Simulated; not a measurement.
SiO2

```cif
data_structure
_symmetry_space_group_name_H-M 'P 1'
_symmetry_Int_Tables_number 1
_cell_length_a 4.8012
_cell_length_b 4.8012
_cell_length_c 5.1925
_cell_angle_alpha 90.000
_cell_angle_beta 90.000
_cell_angle_gamma 120.000
_cell_volume 103.66
loop_
_atom_site_label
_atom_site_type_symbol
_atom_site_fract_x
_atom_site_fract_y
_atom_site_fract_z
_atom_site_occupancy
Si1 Si 0.45587 0.00000 0.66667 1
Si2 Si 0.00000 0.45587 0.33333 1
Si3 Si 0.54413 0.54413 0.00000 1
O1 O 0.28999 0.40561 0.23179 1
O2 O 0.59439 0.88437 0.89846 1
O3 O 0.11563 0.71001 0.56513 1
O4 O 0.40561 0.28999 0.76821 1
O5 O 0.88437 0.59439 0.10154 1
O6 O 0.71001 0.11563 0.43487 1
```

Space group P3₂21; a point of a scan over the structure, not its minimum; changed on purpose from its base cell (shift of Si1 along [1 0 0], its symmetry partners moved alike: +0.000 A in the relaxed cell; c/a of the conventional cell at fixed volume 1.0815); not relaxed (largest force 0.6 eV/Å); PAW files of the earlier set (soft_1).

The calculation used DFT LDA+D3(BJ), scalar-relativistic, plane waves, PAW.

The density is the valence pseudo-density of a PAW calculation; it isn't the true density close to the nuclei.

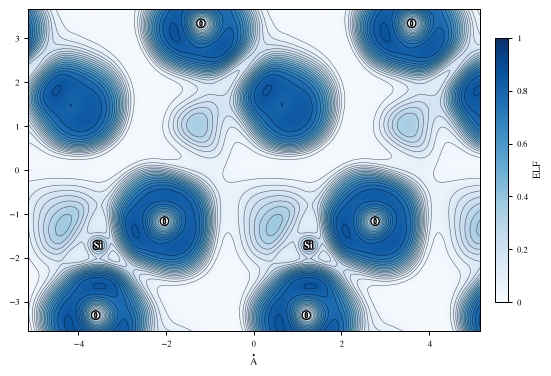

Figure 1. Electron localisation function on the (011̄) plane of the conventional cell.

Question: What do the fields say about this system?

Answer: Atoms in the plane: Si and O. Atoms just off the plane (Si, 0.6 Å away and O, 0.5 Å away) can leave unmarked features too. Si–O (1.60 Å): the ELF peaks at about 0.85 between the atoms (a polar covalent bond). The ELF also peaks beside O, away from the bonds: lone-pair regions.

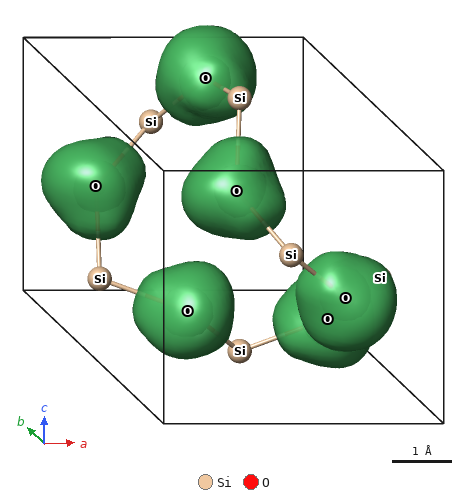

Figure 2. Isosurface of the ELF at 0.75 (green), seen at an oblique angle. Only the valence region is drawn (cores and ρ < 0.01 e/Å³ removed). Sticks mark near contacts.

Question: Describe the localisation domains.

Answer: At this value the surface marks out six regions on O in which the atom's valence shell and bonds are merged, counted in one cell of 9 atoms. Any copies at cell faces, edges or corners count once.

Question: Does the calculation make it a metal, or give it a gap?

Answer: It is gapped, with a Kohn–Sham gap of 6.0 eV on the k-point mesh (the band edges may lie off the mesh, which would make the gap smaller).

The LDA+D3(BJ) single point behind this (9 atoms in its input) took 13 s (wall time) on 2 threads of Arm Neoverse N1, with a peak memory of 0.36 GiB. Launch command: `dft run input.yaml --threads 2 --pin off --max-ram 4096MiB --backend cpu --events-out ev --progress --plain --runs-dir out`. The host was shared, so the time is rough. The program was a development build.
